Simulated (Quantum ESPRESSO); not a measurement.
# Carriers in Si (3C polytype, cell built by hand)

Wanted: the gap, valleys, effective masses and constant-relaxation-time transport of Si (3C polytype, cell built by hand).

Calculated with Quantum ESPRESSO 7.5; DFT PBEsol, scalar-relativistic, plane waves, GBRV ultrasoft pseudopotentials.

**What experiment says.**

For Si, diamond cubic (unstructured n-type silicon wafer, reference for black silicon, 300 K), “Enhanced near-infrared absorber: two-step fabricated structured black silicon and its device application” (2018, pmc:6179974) gives, by absorptance spectroscopy with Tauc analysis: band gap (indirect optical gap from Tauc plot of Kubelka-Munk function) 1.12 eV [Extrapolated Tauc tangent of Kubelka-Munk function at room temperature; phonon-assisted …].

### Step 1. The structure

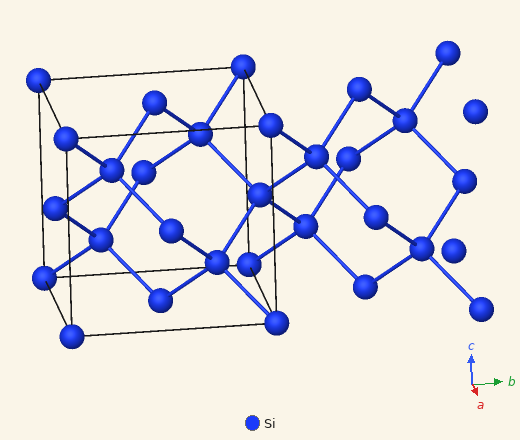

The cell as given, slightly off an axis (silicon blue). 1×2×1 cells are drawn. This picture shows the conventional cell, with its axes. Bonds to atoms that aren't drawn are left out. Some periodic images of atoms are drawn too.

### Step 2. A first look on a coarse mesh

A cheap first run: it tells metal from semiconductor and sets the mesh and the occupations of what follows.

probe.in reads:

```
&control
   calculation = 'scf'
   prefix = 'x'
   outdir = './tmp'
   pseudo_dir = './pseudo'
   tprnfor = .true.
   tstress = .true.
   verbosity = 'high'
/
&system
   ibrav = 0
   nat = 2
   ntyp = 1
   ecutwfc = 40.0
   ecutrho = 240.0
   occupations = 'smearing'
   smearing = 'gaussian'
   degauss = 0.01
/
&electrons
   conv_thr = 1.0d-07
   mixing_beta = 0.7
   electron_maxstep = 100
/
ATOMIC_SPECIES
 Si     28.0850  Si.upf
CELL_PARAMETERS angstrom
     0.000000000    2.715290000    2.715290000
     2.715290000    0.000000000    2.715290000
     2.715290000    2.715290000    0.000000000
ATOMIC_POSITIONS crystal
 Si     0.750000000   0.750000000   0.750000000
 Si     0.500000000   0.500000000   0.500000000
K_POINTS automatic
 6 6 6 0 0 0
```

Started as:

```bash
$ OMP_NUM_THREADS=1 mpirun -n 4 pw.x -nk 4 -in probe.in > probe.out
```

What it wrote:

```text
Program PWSCF v.7.5

     This program is part of the open-source Quantum ESPRESSO suite
     for quantum simulation of materials; please cite
         "P. Giannozzi et al., J. Phys.:Condens. Matter 21 395502 (2009);
         "P. Giannozzi et al., J. Phys.:Condens. Matter 29 465901 (2017);
         "P. Giannozzi et al., J. Chem. Phys. 152 154105 (2020);
     in publications or presentations arising from this work. More details at

     Message from routine setup:
     using ibrav=0 with symmetry is DISCOURAGED, use correct ibrav instead

     G-vector sticks info
     --------------------
     sticks:   dense  smooth     PW     G-vecs:    dense   smooth      PW
     Sum         859     583    187                16889     9257    1639

     Using Slab Decomposition

     bravais-lattice index     =            0
     lattice parameter (alat)  =       7.2565  a.u.
     unit-cell volume          =     270.1937 (a.u.)^3
     number of atoms/cell      =            2
     number of atomic types    =            1
     number of electrons       =         8.00
     number of Kohn-Sham states=            8
     kinetic-energy cutoff     =      40.0000  Ry
     charge density cutoff     =     240.0000  Ry
     scf convergence threshold =      1.0E-07
     mixing beta               =       0.7000
     number of iterations used =            8  plain     mixing
     Exchange-correlation= SLA  PW   PSX  PSC
                           (   1   4  10   8   0   0   0)

     celldm(1)=   7.256548  celldm(2)=   0.000000  celldm(3)=   0.000000
     celldm(4)=   0.000000  celldm(5)=   0.000000  celldm(6)=   0.000000

     crystal axes: (cart. coord. in units of alat)
               a(1) = (   0.000000   0.707107   0.707107 )
               a(2) = (   0.707107   0.000000   0.707107 )
               a(3) = (   0.707107   0.707107   0.000000 )

     reciprocal axes: (cart. coord. in units 2 pi/alat)
               b(1) = ( -0.707107  0.707107  0.707107 )
               b(2) = (  0.707107 -0.707107  0.707107 )
               b(3) = (  0.707107  0.707107 -0.707107 )

     PseudoPot. # 1 for Si read from file:
     ./pseudo/Si.upf
     Pseudo is Ultrasoft + core correction, Zval =  4.0
     Using radial grid of  899 points,  6 beta functions with:
                l(1) =   0
                l(2) =   0
                l(3) =   1
                l(4) =   1
                l(5) =   2
                l(6) =   2
     Q(r) pseudized with  8 coefficients,  rinner =    0.900   0.900   0.900
                                                       0.900   0.900

     atomic species   valence    mass     pseudopotential
     Si                4.00    28.08500     Si( 1.00)

     48 Sym. Ops., with inversion, found (24 have fractional translation)

                                    s                        frac. trans.

      isym =  1     identity

 cryst.   s( 1) = (     1          0          0      )
                  (     0          1          0      )
                  (     0          0          1      )

 cart.    s( 1) = (  1.0000000 -0.0000000  0.0000000 )
                  ( -0.0000000  1.0000000  0.0000000 )
                  ( -0.0000000  0.0000000  1.0000000 )

      isym =  2     180 deg rotation - cart. axis [0,0,1]

 cryst.   s( 2) = (     0          1         -1      )
                  (     1          0         -1      )
                  (     0          0         -1      )

 cart.    s( 2) = ( -1.0000000  0.0000000  0.0000000 )
                  (  0.0000000 -1.0000000  0.0000000 )
                  (  0.0000000 -0.0000000  1.0000000 )

      isym =  3     180 deg rotation - cart. axis [0,1,0]

 cryst.   s( 3) = (     0         -1          1      )
                  (     0         -1          0      )
                  (     1         -1          0      )

 cart.    s( 3) = ( -1.0000000 -0.0000000 -0.0000000 )
                  (  0.0000000  1.0000000 -0.0000000 )
                  (  0.0000000  0.0000000 -1.0000000 )

      isym =  4     180 deg rotation - cart. axis [1,0,0]

 cryst.   s( 4) = (    -1          0          0      )
                  (    -1          0          1      )
                  (    -1          1          0      )

 cart.    s( 4) = (  1.0000000  0.0000000 -0.0000000 )
                  ( -0.0000000 -1.0000000 -0.0000000 )
                  ( -0.0000000 -0.0000000 -1.0000000 )

      isym =  5     180 deg rotation - cart. axis [1,1,0]

 cryst.   s( 5) = (    -1          0          1      )    f =( -0.2500000 )
                  (     0         -1          1      )       ( -0.2500000 )
                  (     0          0          1      )       ( -0.2500000 )

 cart.    s( 5) = ( -0.0000000  1.0000000 -0.0000000 )    f =( -0.3535534 )
                  (  1.0000000 -0.0000000 -0.0000000 )       ( -0.3535534 )
                  (  0.0000000 -0.0000000 -1.0000000 )       ( -0.3535534 )

      isym =  6     180 deg rotation - cart. axis [1,-1,0]

 cryst.   s( 6) = (     0         -1          0      )    f =( -0.2500000 )
                  (    -1          0          0      )       ( -0.2500000 )
                  (     0          0         -1      )       ( -0.2500000 )

 cart.    s( 6) = (  0.0000000 -1.0000000 -0.0000000 )    f =( -0.3535534 )
                  ( -1.0000000  0.0000000 -0.0000000 )       ( -0.3535534 )
                  ( -0.0000000  0.0000000 -1.0000000 )       ( -0.3535534 )

      isym =  7      90 deg rotation - cart. axis [0,0,-1]

 cryst.   s( 7) = (     0          1          0      )    f =( -0.2500000 )
                  (     0          1         -1      )       ( -0.2500000 )
                  (    -1          1          0      )       ( -0.2500000 )

 cart.    s( 7) = (  0.0000000  1.0000000  0.0000000 )    f =( -0.3535534 )
                  ( -1.0000000 -0.0000000  0.0000000 )       ( -0.3535534 )
                  ( -0.0000000 -0.0000000  1.0000000 )       ( -0.3535534 )

      isym =  8      90 deg rotation - cart. axis [0,0,1]

 cryst.   s( 8) = (     1          0         -1      )    f =( -0.2500000 )
                  (     1          0          0      )       ( -0.2500000 )
                  (     1         -1          0      )       ( -0.2500000 )

 cart.    s( 8) = ( -0.0000000 -1.0000000  0.0000000 )    f =( -0.3535534 )
                  (  1.0000000  0.0000000  0.0000000 )       ( -0.3535534 )
                  (  0.0000000  0.0000000  1.0000000 )       ( -0.3535534 )

      isym =  9     180 deg rotation - cart. axis [1,0,1]

 cryst.   s( 9) = (    -1          1          0      )    f =( -0.2500000 )
[...]
occupation numbers
     1.0000   0.9984   0.9984   0.9984   0.0000   0.0000   0.0000   0.0000

          k = 0.1179 0.1179-0.1179 (  1167 PWs)   bands (ev):

    -5.4712   3.7561   5.7010   5.7010   8.4437   9.3254   9.3254  11.5510

     occupation numbers
     1.0000   1.0000   1.0000   1.0000   0.0000   0.0000   0.0000   0.0000

          k = 0.2357 0.2357-0.2357 (  1149 PWs)   bands (ev):

    -4.4504   0.7892   5.1493   5.1493   7.8463   9.6086   9.6086  13.8638

     occupation numbers
     1.0000   1.0000   1.0000   1.0000   0.0000   0.0000   0.0000   0.0000

          k =-0.3536-0.3536 0.3536 (  1158 PWs)   bands (ev):

    -3.4849  -0.8595   4.9514   4.9514   7.6196   9.4337   9.4337  13.6726

     occupation numbers
     1.0000   1.0000   1.0000   1.0000   0.0000   0.0000   0.0000   0.0000

          k = 0.2357 0.0000-0.0000 (  1162 PWs)   bands (ev):

    -5.3479   4.1134   4.9484   4.9484   7.7820  10.3797  10.4681  10.4681

     occupation numbers
     1.0000   1.0000   1.0000   1.0000   0.0000   0.0000   0.0000   0.0000

          k = 0.3536 0.1179-0.1179 (  1151 PWs)   bands (ev):

    -4.5292   1.7017   4.1381   4.3931   8.0392  10.1486  10.6139  11.1905

     occupation numbers
     1.0000   1.0000   1.0000   1.0000   0.0000   0.0000   0.0000   0.0000

          k =-0.2357-0.4714 0.4714 (  1153 PWs)   bands (ev):

    -3.3278  -0.4840   3.3474   4.3653   8.1099  10.2080  10.7247  12.5004

     occupation numbers
     1.0000   1.0000   1.0000   1.0000   0.0000   0.0000   0.0000   0.0000

          k =-0.1179-0.3536 0.3536 (  1156 PWs)   bands (ev):

    -3.7169   0.1208   3.0718   4.8499   8.5317  10.2063  10.3319  13.3604

     occupation numbers
     1.0000   1.0000   1.0000   1.0000   0.0000   0.0000   0.0000   0.0000

          k = 0.0000-0.2357 0.2357 (  1147 PWs)   bands (ev):

[...]
occupation numbers
[...]
k = 0.4714 0.0000-0.0000 (  1150 PWs)   bands (ev):

[...]
occupation numbers
[...]
k =-0.1179-0.5893 0.5893 (  1149 PWs)   bands (ev):

[...]
occupation numbers
[...]
k =-0.0000-0.4714 0.4714 (  1141 PWs)   bands (ev):

[...]
occupation numbers
[...]
k =-0.7071 0.0000 0.0000 (  1162 PWs)   bands (ev):

    -1.6745  -1.6745   3.2805   3.2805   6.7503   6.7503  16.2098  16.2098

     occupation numbers
     1.0000   1.0000   1.0000   1.0000   0.0006   0.0006   0.0000   0.0000

          k =-0.2357-0.4714 0.7071 (  1151 PWs)   bands (ev):

    -3.5343   0.5027   2.5377   3.8316   8.9340   9.7713  10.3352  13.1775

     occupation numbers
     1.0000   1.0000   1.0000   1.0000   0.0000   0.0000   0.0000   0.0000

          k =-0.1179-0.3536 0.5893 (  1152 PWs)   bands (ev):

    -2.5404  -0.7058   2.0947   3.3570   9.4202   9.6469  12.1787  12.6121

     occupation numbers
     1.0000   1.0000   1.0000   1.0000   0.0000   0.0000   0.0000   0.0000

          k =-0.7071 0.2357 0.0000 (  1154 PWs)   bands (ev):

    -1.5504  -1.5504   2.4614   2.4614   8.8159   8.8159  12.8568  12.8568

     occupation numbers
     1.0000   1.0000   1.0000   1.0000   0.0000   0.0000   0.0000   0.0000

     the Fermi energy is     6.4395 ev

!    total energy              =     -19.11811347 Ry
     estimated scf accuracy    <          6.0E-09 Ry
     smearing contrib. (-TS)   =      -0.00000220 Ry
     internal energy E=F+TS    =     -19.11811127 Ry

     The total energy is F=E-TS. E is the sum of the following terms:
     one-electron contribution =       5.10938689 Ry
     hartree contribution      =       1.09897300 Ry
     xc contribution           =      -8.52932160 Ry
     ewald contribution        =     -16.79714957 Ry

     convergence has been achieved in   5 iterations

     Forces acting on atoms (cartesian axes, Ry/au):

     atom    1 type  1   force =     0.00000000    0.00000000   -0.00000000
     atom    2 type  1   force =     0.00000000   -0.00000000   -0.00000000
     The non-local contrib.  to forces
     atom    1 type  1   force =    -0.00000000   -0.00000000   -0.00000000
     atom    2 type  1   force =     0.00000000    0.00000000   -0.00000000
     The ionic contribution  to forces
     atom    1 type  1   force =    -0.00000000    0.00000000    0.00000000
     atom    2 type  1   force =     0.00000000   -0.00000000    0.00000000
     The local contribution  to forces
     atom    1 type  1   force =    -0.00000000   -0.00000000   -0.00000000
     atom    2 type  1   force =    -0.00000000    0.00000000    0.00000000
     The core correction contribution to forces
     atom    1 type  1   force =     0.00000000   -0.00000000   -0.00000000
     atom    2 type  1   force =    -0.00000000    0.00000000   -0.00000000
     The Hubbard contrib.    to forces
     atom    1 type  1   force =     0.00000000    0.00000000    0.00000000
     atom    2 type  1   force =     0.00000000    0.00000000    0.00000000
     The SCF correction term to forces
     atom    1 type  1   force =    -0.00000000    0.00000000   -0.00000000
     atom    2 type  1   force =    -0.00000000    0.00000000    0.00000000

     Total force =     0.000000     Total SCF correction =     0.000000

     Computing stress (Cartesian axis) and pressure

          total   stress  (Ry/bohr**3)                   (kbar)     P=        1.54
   0.00001046   0.00000000   0.00000000            1.54        0.00        0.00
   0.00000000   0.00001046   0.00000000            0.00        1.54        0.00
   0.00000000   0.00000000   0.00001046            0.00        0.00        1.54

     kinetic stress (kbar)   2194.02      0.00      0.00
                                0.00   2194.02      0.00
                                0.00      0.00   2194.02

     local   stress (kbar)   -288.59      0.00     -0.00
                                0.00   -288.59      0.00
                               -0.00      0.00   -288.59

     nonloc. stress (kbar)   1940.29      0.00      0.00
                                0.00   1940.29      0.00
                                0.00      0.00   1940.29

     hartree stress (kbar)    199.44      0.00      0.00
                                0.00    199.44      0.00
                                0.00      0.00    199.44

     exc-cor stress (kbar)    993.84     -0.00      0.00
                               -0.00    993.84     -0.00
                                0.00     -0.00    993.84

     corecor stress (kbar)  -1989.10      0.00     -0.00
                                0.00  -1989.10     -0.00
                               -0.00     -0.00  -1989.10

     ewald   stress (kbar)  -3048.36     -0.00      0.00
                               -0.00  -3048.36     -0.00
                                0.00     -0.00  -3048.36

     hubbard stress (kbar)      0.00      0.00      0.00
                                0.00      0.00      0.00
                                0.00      0.00      0.00

     DFT-D   stress (kbar)      0.00      0.00      0.00
[...]
XDM     stress (kbar)      0.00      0.00      0.00
[...]
dft-nl  stress (kbar)      0.00      0.00      0.00
                                0.00      0.00      0.00
                                0.00      0.00      0.00

     TS-vdW  stress (kbar)      0.00      0.00      0.00
                                0.00      0.00      0.00
                                0.00      0.00      0.00

     MDB     stress (kbar)      0.00      0.00      0.00
                                0.00      0.00      0.00
                                0.00      0.00      0.00

     3D-RISM stress (kbar)      0.00      0.00      0.00
                                0.00      0.00      0.00
                                0.00      0.00      0.00

     Writing all to output data dir ./tmp/x.save/ :
     XML data file, charge density, pseudopotentials, collected wavefunctions

   JOB DONE.
```

Wall time 3.6 s (4 MPI ranks of Intel Xeon at 2.70GHz, shared host); peak memory 0.08 GiB.

Numbers from this step:

* free energy: -260.1152 eV
* energy per atom: -130.0576 eV
* volume per atom: 20.02 Å³
* pressure: 0.154 GPa
* gap on the ground-state mesh: 0.5936 eV

The cell starts near rest (0.2 GPa), and the mesh shows a gap of 0.59 eV.

(Continued in part 2 of 6.)

[Launcher and loader lines and one remark on files are left out of these logs.]

[Logs are printed without paths, hosts, clocks, repeated set-up lines and the standing remarks that a program may print on its own settings, such as how far it seeks lower states.]

[Hosts, paths, dates, database ids (printed as entryN), source tags and the programs' standing remarks are cut or masked in the printed files.]
